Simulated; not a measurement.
# Lattice dynamics of RbBr (Fm-3m)

Wanted: phonon frequencies of RbBr (Fm-3m) and what follows from them.

Main program and level: unnamed code; DFT LDA, scalar-relativistic, plane waves, PAW; PAW set soft_1.

The database entry behind the starting cell differs from later determinations by our own check (about 0.5 % short), so it need not match the best structure at ambient conditions.

**1. The structure**

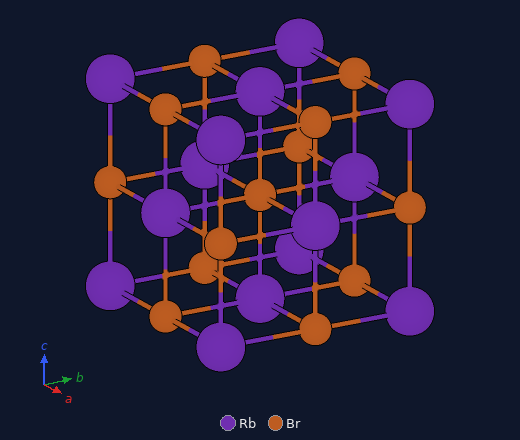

The cell as given, from a free direction (rubidium purple, bromine orange). This picture shows the conventional cell, with its axes. Some periodic images of atoms are drawn too.

Structure file:

```cif
data_structure
_symmetry_space_group_name_H-M 'Fm-3m'
_symmetry_Int_Tables_number 225
_cell_length_a 6.8540
_cell_length_b 6.8540
_cell_length_c 6.8540
_cell_angle_alpha 90.000
_cell_angle_beta 90.000
_cell_angle_gamma 90.000
_cell_volume 321.98
loop_
_atom_site_label
_atom_site_type_symbol
_atom_site_symmetry_multiplicity
_atom_site_Wyckoff_symbol
_atom_site_fract_x
_atom_site_fract_y
_atom_site_fract_z
_atom_site_occupancy
Rb1 Rb 4 a 0.00000 0.00000 0.00000 1
Br1 Br 4 b 0.50000 0.00000 0.00000 1
```

**2. Relaxation**

The cell and atoms are relaxed, since residual forces and stress would shift the frequencies.

File input.yaml:

```yaml
crystal:
  lattice:
    - [0.0, 3.427, 3.427]
    - [3.427, 0.0, 3.427]
    - [3.427, 3.427, 0.0]
  atoms:
    - { symbol: Rb, position: [0.0, 0.0, 0.0] }
    - { symbol: Br, position: [0.5, 0.5, 0.5] }
kpoints:
  mp_grid: { grid: [6, 6, 6] }
hamiltonian:
  xc: lda
  pseudopotentials: { kind: paw, paw: { folder: soft_1 }, xc_functional: pbe }
scf:
  occupations: { method: gaussian, width: 0.02 }
output:
  forces: true
  stress: true
  eigenvalues: true
  write_density: true
  write_potential: true
  elf: true
  volumetric_format: npy
relax:
  adjacent_minimum: "off"
  f_tol: 0.005
  max_steps: 80
  cell: { stress_tol: 0.05 }
```

Launch:

```bash
$ dft run input.yaml --threads 4 --pin off --max-ram 10240MiB --backend cpu --events-out ev --progress --plain --runs-dir out
```

Numbers of over 12 decimals in the logs are rounded to 6 here.

The log of the run:

```text
Engine: dft, aarch64-unknown-linux-gnu
Pseudopotentials: kind: paw
Pseudopotential: Rb, paw, valence charge 9, recommended cutoff 420 eV (normal), soft_1/Rb.paw
Pseudopotential: Br, paw, valence charge 7, recommended cutoff 420 eV (normal), soft_1/Br.paw
Functional definition: SPW92
  exchange = slater_x
  correlation = pw_c
Crystal: 2 atoms, lattice volume = 80.496 Å³
Basis set: ecut = 420 eV, 1591 PW (Γ)
Bands: 12, of which v1, the nominal top of the filled ones, is band 8 counted from 1 (7 counted from 0)
Symmetry: 48 space group operations
Space group: Fm-3m (ITA 225), of the structure as read, at distance tolerance 4.3e-5 Å
k-points: 16 of 216
Non-local potential: Rb, projectors of the file, l = 0: 3, l = 1: 2, l = 2: 2
Non-local potential: Br, projectors of the file, l = 0: 2, l = 1: 2, l = 2: 2
PAW form: soft (Blöchl's): semilocal exchange-correlation on the pseudo side does not see the compensation charge
PAW frozen core: Rb, regenerated for the run's functional, and the local potential with it (the file was generated under x = pbe(κ = 0.804, μ = 0.219515), c = pbe(β = 0.066725))
PAW frozen core: Br, regenerated for the run's functional, and the local potential with it (the file was generated under x = pbe(κ = 0.804, μ = 0.219515), c = pbe(β = 0.066725))
PAW one-centre angular grid: Rb, 110 points (default); XC on 64 Gauss nodes
PAW one-centre angular grid: Br, 110 points (default); XC on 64 Gauss nodes
Initial density: superposition of atomic densities (chi_scale 0.1, normalization cell, long waves kept (reshape's long-wave potential 0.00 eV rms))
Initial wavefunctions: pseudopotential atomic-orbital guess
Functional: x = slater, c = lda
SCF iter   1: F=—  HF=-5868.727033 eV  |F-HF|=—  |Δ(HF+E_count)|=         —  Δρ=2.95e-2  dr2=1.40e0  ethr=3.10e-3  ⟨swp⟩=7.9  Hψ=1334  notcnv=0
preconditioner: auto → none  [insulator: Δε(μ)=3.059 eV  Ē_g=13.108 eV  σ=0.020 eV  W_gap=1.00  n_scr=14 (ndim 8)  ℏωp=15.5 eV  f_vac=0.000  D(μ)=0.00/eV (n_scr^D=0)  ε∞_Penn≈2.4]
SCF iter   2: F=—  HF=-5868.146071 eV  |F-HF|=—  |Δ(HF+E_count)|=   5.81e-1  Δρ=7.64e-3  dr2=7.60e-2  ethr=3.10e-3  ⟨swp⟩=3.0  Hψ=570  notcnv=0
SCF iter   3: F=—  HF=-5868.125566 eV  |F-HF|=—  |Δ(HF+E_count)|=   2.05e-2  Δρ=2.89e-3  dr2=8.20e-3  ethr=4.75e-4  ⟨swp⟩=2.0  Hψ=302  notcnv=0
SCF iter   4: F=—  HF=-5868.125413 eV  |F-HF|=—  |Δ(HF+E_count)|=   1.53e-4  Δρ=8.74e-4  dr2=7.14e-4  ethr=5.13e-5  ⟨swp⟩=3.4  Hψ=316  notcnv=0
SCF iter   5: F=—  HF=-5868.125541 eV  |F-HF|=—  |Δ(HF+E_count)|=   1.28e-4  Δρ=7.77e-5  dr2=5.75e-6  ethr=4.46e-6  ⟨swp⟩=2.1  Hψ=322  notcnv=0
SCF iter   6: F=—  HF=-5868.125549 eV  |F-HF|=—  |Δ(HF+E_count)|=   8.14e-6  Δρ=8.68e-6  dr2=7.40e-8  ethr=6.25e-10  ⟨swp⟩=10.6  Hψ=1730  notcnv=0
SCF iter   7: F=-5868.125549 eV  HF=-5868.125549 eV  |F-HF|=4.35e-10  |Δ(HF+E_count)|=   2.51e-8  Δρ=1.28e-6  dr2=1.11e-9  ethr=4.63e-10  ⟨swp⟩=6.0  Hψ=1137  notcnv=0
SCF 1 converged in 7 iterations: F = -5868.125549 eV  dr2 = 1.11e-9
  greatest PAW one-centre occupation: 0.973 electrons in one spin orbital (limit 2), on the Rb atom at site 0 (counted from 0), in its partial waves of l = 0
relax step   1: F+E_penalty+E_count = -5868.12554888 eV  Δ(F+E_penalty+E_count) = +0.000e0 eV  max|allowed force component| = 1.027e-29 eV/Å  Δτ_max = 0.0000 Å  P = -1.228 GPa  Ω = 80.496 Å³  (7 SCF iters, dr2 threshold 1.00e-7 eV, accepted)
Crystal: 2 atoms, lattice volume = 77.403 Å³
Basis set: ecut = 420 eV, 1459 PW (Γ)
Initial density: handed on by an earlier stage of this run
Initial wavefunctions: those handed on with the density
iter 1 solved again at ethr=4.85e-6 eV; its pass at ethr=3.10e-3 eV (dr2=7.77e-4 eV) is discarded
SCF iter   1: F=—  HF=-5868.145053 eV  |F-HF|=—  |Δ(HF+E_count)|=         —  Δρ=6.43e-4  dr2=9.07e-4  ethr=4.85e-6  ⟨swp⟩=2.1  Hψ=1549  notcnv=0
preconditioner: auto → none  [insulator: Δε(μ)=4.018 eV  Ē_g=13.141 eV  σ=0.020 eV  W_gap=1.00  n_scr=14 (ndim 8)  ℏωp=15.8 eV  f_vac=0.051  D(μ)=0.00/eV (n_scr^D=0)  ε∞_Penn≈2.4]
SCF iter   2: F=—  HF=-5868.144682 eV  |F-HF|=—  |Δ(HF+E_count)|=   3.70e-4  Δρ=3.33e-4  dr2=8.50e-5  ethr=4.85e-6  ⟨swp⟩=2.2  Hψ=321  notcnv=0
SCF iter   3: F=—  HF=-5868.144667 eV  |F-HF|=—  |Δ(HF+E_count)|=   1.54e-5  Δρ=1.22e-4  dr2=1.26e-5  ethr=5.31e-7  ⟨swp⟩=2.1  Hψ=270  notcnv=0
SCF iter   4: F=—  HF=-5868.144666 eV  |F-HF|=—  |Δ(HF+E_count)|=   1.05e-6  Δρ=1.76e-5  dr2=3.08e-7  ethr=7.87e-8  ⟨swp⟩=2.0  Hψ=292  notcnv=0
SCF iter   5: F=-5868.144666 eV  HF=-5868.144666 eV  |F-HF|=4.99e-9  |Δ(HF+E_count)|=   4.53e-8  Δρ=3.53e-6  dr2=7.17e-9  ethr=1.25e-9  ⟨swp⟩=10.1  Hψ=1482  notcnv=0
SCF 2 converged in 5 iterations: F = -5868.144666 eV  dr2 = 7.17e-9
relax step   2: F+E_penalty+E_count = -5868.14466596 eV  Δ(F+E_penalty+E_count) = -1.912e-2 eV  max|allowed force component| = 4.585e-30 eV/Å  Δτ_max = 0.0000 Å  P = -0.713 GPa  Ω = 77.403 Å³  energy of the carried Pulay correction = +1.748e-4 eV  (5 SCF iters, dr2 threshold 2.00e-7 eV, accepted)
Crystal: 2 atoms, lattice volume = 73.495 Å³
iter 1 solved again at ethr=8.31e-6 eV; its pass at ethr=3.10e-3 eV (dr2=1.33e-3 eV) is discarded
SCF iter   1: F=—  HF=-5868.152795 eV  |F-HF|=—  |Δ(HF+E_count)|=         —  Δρ=8.21e-4  dr2=1.35e-3  ethr=8.31e-6  ⟨swp⟩=2.0  Hψ=1530  notcnv=0
preconditioner: auto → none  [insulator: Δε(μ)=4.149 eV  Ē_g=13.253 eV  σ=0.020 eV  W_gap=1.00  n_scr=14 (ndim 8)  ℏωp=16.2 eV  f_vac=0.037  D(μ)=0.00/eV (n_scr^D=0)  ε∞_Penn≈2.5]
SCF iter   2: F=—  HF=-5868.152240 eV  |F-HF|=—  |Δ(HF+E_count)|=   5.55e-4  Δρ=4.24e-4  dr2=1.28e-4  ethr=8.31e-6  ⟨swp⟩=2.5  Hψ=365  notcnv=0
SCF iter   3: F=—  HF=-5868.152214 eV  |F-HF|=—  |Δ(HF+E_count)|=   2.59e-5  Δρ=1.59e-4  dr2=1.93e-5  ethr=8.03e-7  ⟨swp⟩=2.4  Hψ=274  notcnv=0
SCF iter   4: F=—  HF=-5868.152212 eV  |F-HF|=—  |Δ(HF+E_count)|=   1.37e-6  Δρ=2.37e-5  dr2=5.45e-7  ethr=1.21e-7  ⟨swp⟩=2.1  Hψ=286  notcnv=0
SCF iter   5: F=-5868.152212 eV  HF=-5868.152212 eV  |F-HF|=7.20e-9  |Δ(HF+E_count)|=   2.14e-8  Δρ=4.43e-6  dr2=1.05e-8  ethr=1.25e-9  ⟨swp⟩=10.1  Hψ=1521  notcnv=0
SCF 3 converged in 5 iterations: F = -5868.152212 eV  dr2 = 1.05e-8
  greatest PAW one-centre occupation: 0.974 electrons in one spin orbital (limit 2), on the Rb atom at site 0 (counted from 0), in its partial waves of l = 0
relax step   3: F+E_penalty+E_count = -5868.15221232 eV  Δ(F+E_penalty+E_count) = -7.546e-3 eV  max|allowed force component| = 3.533e-30 eV/Å  Δτ_max = 0.0000 Å  P = +0.160 GPa  Ω = 73.495 Å³  energy of the carried Pulay correction = +4.057e-4 eV  (5 SCF iters, dr2 threshold 2.00e-7 eV, accepted)
[...]
relax step   4: F+E_penalty+E_count = -5868.15247972 eV  Δ(F+E_penalty+E_count) = -2.674e-4 eV  max|allowed force component| = 6.722e-30 eV/Å  Δτ_max = 0.0000 Å  P = -0.015 GPa  Ω = 74.183 Å³  energy of the carried Pulay correction = +3.643e-4 eV  (4 SCF iters, dr2 threshold 6.42e-8 eV, accepted)
Initial wavefunctions: pseudopotential atomic-orbital guess (no wavefunctions were taken with the density)
iter 1 solved again at ethr=1.31e-6 eV; its pass at ethr=3.10e-3 eV (dr2=2.10e-4 eV) is discarded
SCF iter   1: F=—  HF=-5868.152142 eV  |F-HF|=—  |Δ(HF+E_count)|=         —  Δρ=5.56e-5  dr2=2.77e-7  ethr=1.31e-6  ⟨swp⟩=4.0  Hψ=1917  notcnv=0
eigensolver tolerance schedule: the retry pair's looser diagonalisation over-reported the residual by 756.32 of it (diagonalisation noise at 0.47 of the residual, at the tolerance the schedule requests for it); recorded, not acted on — ethr = c·dr2/N_el stays at c = 1.0e-1
preconditioner: auto → none  [insulator: Δε(μ)=4.155 eV  Ē_g=13.232 eV  σ=0.020 eV  W_gap=1.00  n_scr=14 (ndim 8)  ℏωp=16.1 eV  f_vac=0.044  D(μ)=0.00/eV (n_scr^D=0)  ε∞_Penn≈2.5]
SCF iter   2: F=—  HF=-5868.152147 eV  |F-HF|=—  |Δ(HF+E_count)|=   5.09e-6  Δρ=2.73e-5  dr2=6.42e-8  ethr=1.73e-9  ⟨swp⟩=2.6  Hψ=323  notcnv=0
SCF iter   3: F=—  HF=-5868.152147 eV  |F-HF|=—  |Δ(HF+E_count)|=   7.19e-8  Δρ=2.70e-6  dr2=6.00e-9  ethr=4.01e-10  ⟨swp⟩=2.0  Hψ=304  notcnv=0
SCF iter   4: F=—  HF=-5868.152147 eV  |F-HF|=—  |Δ(HF+E_count)|=   1.99e-9  Δρ=3.99e-7  dr2=3.66e-11  ethr=3.75e-11  ⟨swp⟩=2.7  Hψ=290  notcnv=0
SCF iter   5: F=-5868.152147 eV  HF=-5868.152147 eV  |F-HF|=9.09e-13  |Δ(HF+E_count)|=  1.18e-11  Δρ=1.45e-7  dr2=4.32e-12  ethr=1.00e-12  ⟨swp⟩=6.4  Hψ=940  notcnv=0
SCF 5 converged in 5 iterations: F = -5868.152147 eV  dr2 = 4.32e-12
relax step   5: F+E_penalty+E_count = -5868.15214728 eV  Δ(F+E_penalty+E_count) = +3.324e-4 eV  max|allowed force component| = 3.911e-30 eV/Å  Δτ_max = 0.0000 Å  P = -0.016 GPa  Ω = 74.183 Å³  stress off target by 1.61e-2 GPa  SCF on the basis re-selected at this cell (its energy is not comparable with the rows above)  (5 SCF iters)
basis re-selected at this cell: Δ(F+E_penalty+E_count) = +3.324e-4 eV, ΔP = -0.002 GPa vs the last step (what re-selecting the basis moved, of the pressure what is left beyond the Pulay correction that the steps carried, after the strain that the cell walked since its last selection, with what the two solves' SCF thresholds leave and, on support functions, any second-order correction that the steps lacked; it is no measure of the basis error at this ecutwfc). The dense FFT grid was sized anew with the basis: this SCF ran on 32×32×32 points, the steps before it on 36×36×36, so part of this shift can come from that change (see relax.cell in the input reference). [rest of the remark cut]
SCF converged after 5 iterations
Free energy (F): -5868.152147 eV
Harris-Foulkes:  -5868.152147 eV  (|F-HF|=9.09e-13)
Internal energy: -5868.152147 eV  (E = F + TS)
E sigma→0 (E₀):  -5868.152147 eV
Fermi energy:    3.616964 eV
--- Per-component energies (eV) ---
  E_band       = -101.253068
  E_kinetic    = 314.966167
  E_local      = -756.136703  (includes V_loc(G=0)·N_el)
  E_nonlocal   = 245.174871
  E_hartree    = 191.992081
  E_xc         = -318.693440
  E_vxc        = -239.955027  (∫ρ·V_xc dr)
  E_paw        = -4754.332950  (= ΣΔE_a)
  E_vpaw       = -49.286508  (= ΣTr[D̂ρ^β])
  E_aug_tail   = -0.000022  (compensation charges beyond the density's cutoff)
  E_ewald      = -791.599922
  E_core_change = 0.477770  (= ΣΔE_core)
  E_smearing   = -0.000000  (= −TS)
  E_closure    = 0.000000  (closes the sum)
  Σ components = -5868.152147   (vs F -5868.152147, Δ=0.00e0)
--- Forces (eV/Å), atoms counted from 1 ---
  atom   1  Rb    -0.00000000    -0.00000000     0.00000000
  atom   2  Br     0.00000000     0.00000000    -0.00000000
  max |Σ_I F_I| component: 6.90e-30 eV/Å
--- Stress (GPa, compression-positive) ---
       -0.016141      -0.000000       0.000000
       -0.000000      -0.016141      -0.000000
        0.000000       0.000000      -0.016141
  P = ⅓ Tr σ = -0.0161 GPa (-0.161 kbar)
--- Band table (eV; the first three rows and the last of 16) ---
  k-point 0: bands = [... 4 lower, -6.7369, 1.5392, 1.5392, 1.5392, 5.6946, 8.5861, 8.5861, 8.5861]
  k-point 1: bands = [... 4 lower, -6.7199, 1.1552, 1.4159, 1.4159, 6.4198, 8.4379, 8.9449, 8.9449]
  k-point 2: bands = [... 4 lower, -6.6863, 0.5703, 1.1889, 1.1889, 7.7035, 8.7044, 9.9470, 9.9470]
  k-point 15: bands = [... 4 lower, -6.7428, 1.0329, 1.0839, 1.2501, 7.5325, 9.4069, 9.4473, 10.5841]
--- Relaxed structure (4 steps of the walk, 4 accepted, 1 SCFs on fresh bases) ---
  F+E_penalty+E_count = -5868.15214728 eV   max|allowed force component| = 3.911e-30 eV/Å   (the final SCF, on the basis selected at the relaxed cell)
  cell:  # Å, volume = 74.1825 Å³
    - [0, 3.334959, 3.334959]
    - [3.334959, 0, 3.334959]
    - [3.334959, 3.334959, 0]
  atoms:
    - { symbol: Rb, position: [0, 0, 0] }
    - { symbol: Br, position: [0.5, 0.5, 0.5] }
```

It took 2.6 s on 4 threads of Arm Neoverse V1, shared host; peak memory 0.31 GiB.

Relaxation path:

| step | energy less that of the first step (eV) | largest force component (eV/Å) | pressure (GPa) | volume (Å³) |
| --- | --- | --- | --- | --- |
| 1 | 0.0000 | 0.0000 | -1.23 | 80.50 |
| 2 | -0.0191 | 0.0000 | -0.71 | 77.40 |
| 3 | -0.0267 | 0.0000 | 0.16 | 73.50 |
| 4 | -0.0269 | 0.0000 | -0.01 | 74.18 |
| 5* | -0.0266 | 0.0000 | -0.02 | 74.18 |

Relaxation steps marked * repeat the geometry before them on a plane-wave basis chosen anew for their cell, so energy and pressure can jump there.

The run keeps the 48 symmetry operations that it works with, so distortions that break them were not tested.

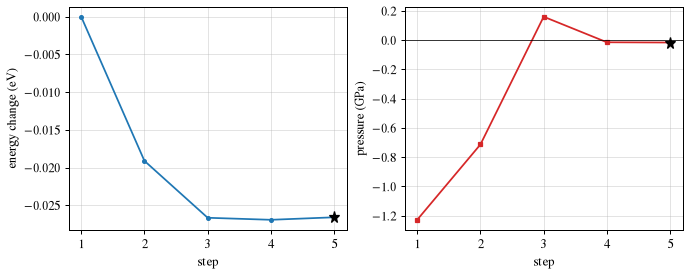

Energy and pressure along the relaxation. Stars mark steps on a basis chosen anew.

| conventional cell, symmetrised | before | after | change |
| --- | --- | --- | --- |
| a (Å) | 6.854 | 6.670 | -2.7 % |
| b (Å) | 6.854 | 6.670 | -2.7 % |
| c (Å) | 6.854 | 6.670 | -2.7 % |
| volume (Å³/atom) | 40.25 | 37.09 | -7.8 % |

Final coordinates:

```xyz
2
Lattice="0.0000 3.3350 3.3350 3.3350 0.0000 3.3350 3.3350 3.3350 0.0000" Properties=species:S:1:pos:R:3 pbc="T T T"
Rb    0.0000    0.0000    0.0000
Br    3.3350    3.3350    3.3350
```

Numbers from this step:

- pressure: -0.01614 GPa
- gap on the k-mesh: 4.155 eV
- volume per atom: 37.09 Å³
- direct gap on mesh: 4.155 eV

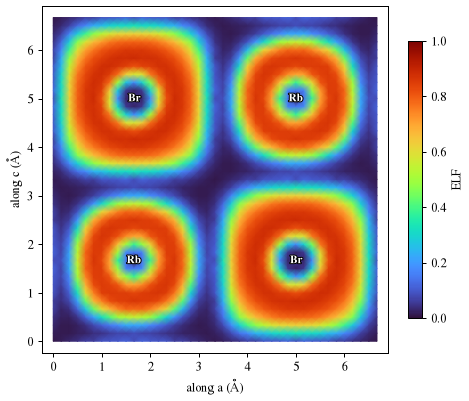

ELF in the ac plane of the conventional cell at fractional y = 0.000, with atoms of Rb and Br within 0.2 Å of it. It is the smooth field of the valence electrons, not physical close to the nuclei. The map starts off the cell's origin, so that atoms lie inside it.

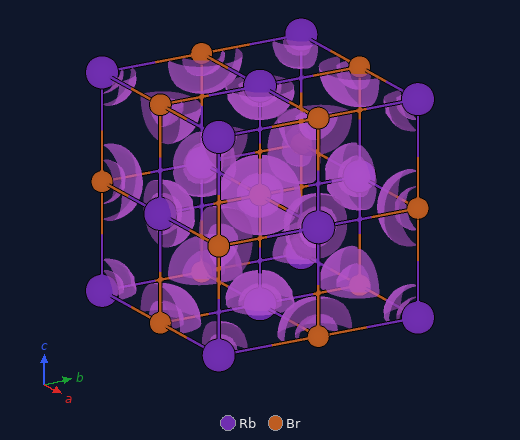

Surface of ELF = 0.81.

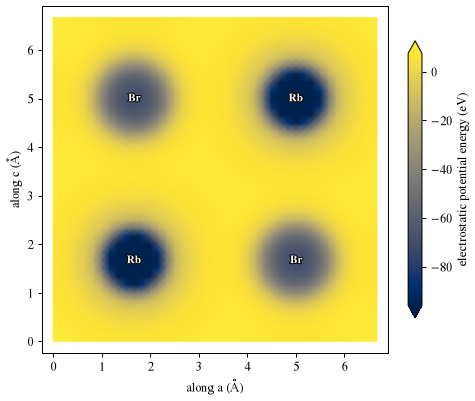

Electrostatic potential energy in the ac plane of the conventional cell at fractional y = 0.000, with atoms of Rb and Br within 0.2 Å of it. With pseudopotentials it is smooth inside the atoms' cores, unlike the true potential. The map starts off the cell's origin, so that atoms lie inside it.

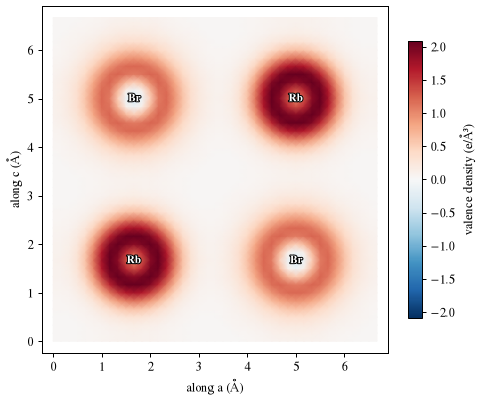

Valence density in the ac plane of the conventional cell at fractional y = 0.000, with atoms of Rb and Br within 0.2 Å of it. It is the smooth field of the valence electrons, not physical close to the nuclei. The map starts off the cell's origin, so that atoms lie inside it.

In this step the volume went from 40.25 to 37.09 Å³/atom.

**3. Tight relaxation**

Phonons need a cell at rest on their own settings, so the relaxation is repeated with tight tolerances on forces and stress, using the mesh and the filling of the phonon run that follows.

input.yaml, the sections that differ from step 2:

```yaml
crystal:
  lattice:
    - [0.0, 3.3349590071, 3.3349590071]
    - [3.3349590071, 0.0, 3.3349590071]
    - [3.3349590071, 3.3349590071, 0.0]
  atoms:
    - { symbol: Rb, position: [0.0, 0.0, 0.0] }
    - { symbol: Br, position: [0.5, 0.5, 0.5] }
kpoints:
  mp_grid: { grid: [8, 8, 8] }
scf:
  occupations: { method: fixed }
relax:
  adjacent_minimum: "off"
  f_tol: 0.001
  max_steps: 60
  cell: { stress_tol: 0.01 }
# hamiltonian, output: as in step 2
```

The log of the run:

```text
[...]
Crystal: 2 atoms, lattice volume = 74.183 Å³
Basis set: ecut = 420 eV, 1459 PW (Γ)
Bands: 12, of which v1, the nominal top of the filled ones, is band 8 counted from 1 (7 counted from 0)
Symmetry: 48 space group operations
[...]
k-points: 29 of 512
[...]
k-point 28: bands = [... 4 lower, -6.7042, 0.9296, 1.1598, 1.1598, 8.4010, 8.4010, 9.8549, 10.2523]
--- Relaxed structure (2 steps of the walk, 2 accepted, 1 SCFs on fresh bases) ---
[...]
cell:  # Å, volume = 74.1455 Å³
    - [0, 3.334405, 3.334405]
    - [3.334405, 0, 3.334405]
    - [3.334405, 3.334405, 0]
  atoms:
    - { symbol: Rb, position: [0, 0, 0] }
    - { symbol: Br, position: [0.5, 0.5, 0.5] }
[key lines of the parts left out:]
SCF converged after 5 iterations
Free energy (F): -5868.152154 eV
Fermi energy:    1.542963 eV
P = ⅓ Tr σ = -0.0070 GPa (-0.070 kbar)
```

It took 2 s on 4 threads; peak memory 0.32 GiB; 6.7 s of CPU time.

Little changed from the start: no atom moved by 0.005 Å and no cell edge by 0.1 %.

This step gave:

```yaml
pressure: -0.007027 GPa
gap_on_the_k_mesh: 4.157 eV
volume_per_atom: 37.07 Å³
direct_gap_on_mesh: 4.157 eV
```

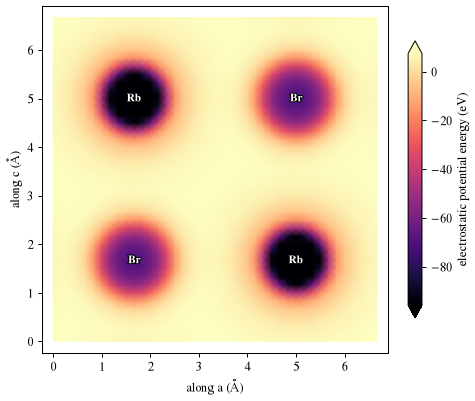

Electrostatic potential energy in the ac plane of the conventional cell at fractional y = 0.000, with atoms of Rb and Br within 0.2 Å of it. With pseudopotentials it is smooth inside the atoms' cores, unlike the true potential. The map starts off the cell's origin, so that atoms lie inside it.

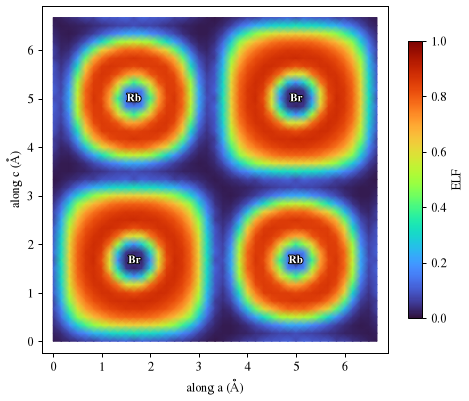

ELF in the ac plane of the conventional cell at fractional y = 0.000, with atoms of Rb and Br within 0.2 Å of it. It is the smooth field of the valence electrons, not physical close to the nuclei. The map starts off the cell's origin, so that atoms lie inside it.

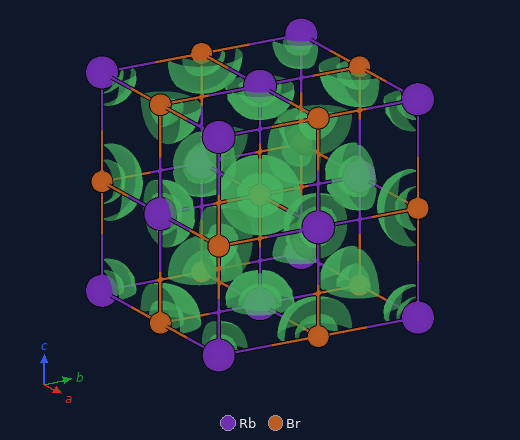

Surface of ELF = 0.81.

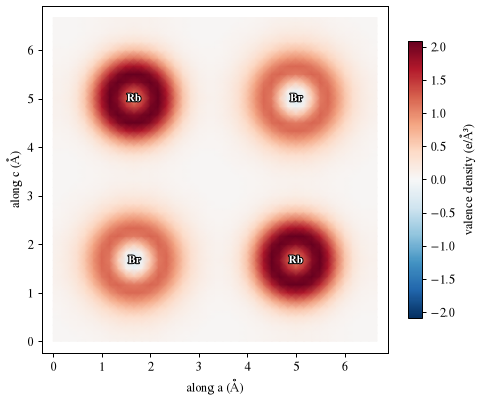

Valence density in the ac plane of the conventional cell at fractional y = 0.000, with atoms of Rb and Br within 0.2 Å of it. It is the smooth field of the valence electrons, not physical close to the nuclei. The map starts off the cell's origin, so that atoms lie inside it.

The forces vanish by symmetry and the pressure is -0.007 GPa, within the tolerances set. The cell now holds 37.07 Å³/atom.

[end of part 1 of 3]

[Logs are printed without paths, hosts, clocks, repeated set-up lines and the standing remarks that a program may print on its own settings, such as how far it seeks lower states.]

[Hosts, paths, dates, database ids (printed as entryN), source tags and the programs' standing remarks are cut or masked in the printed files.]
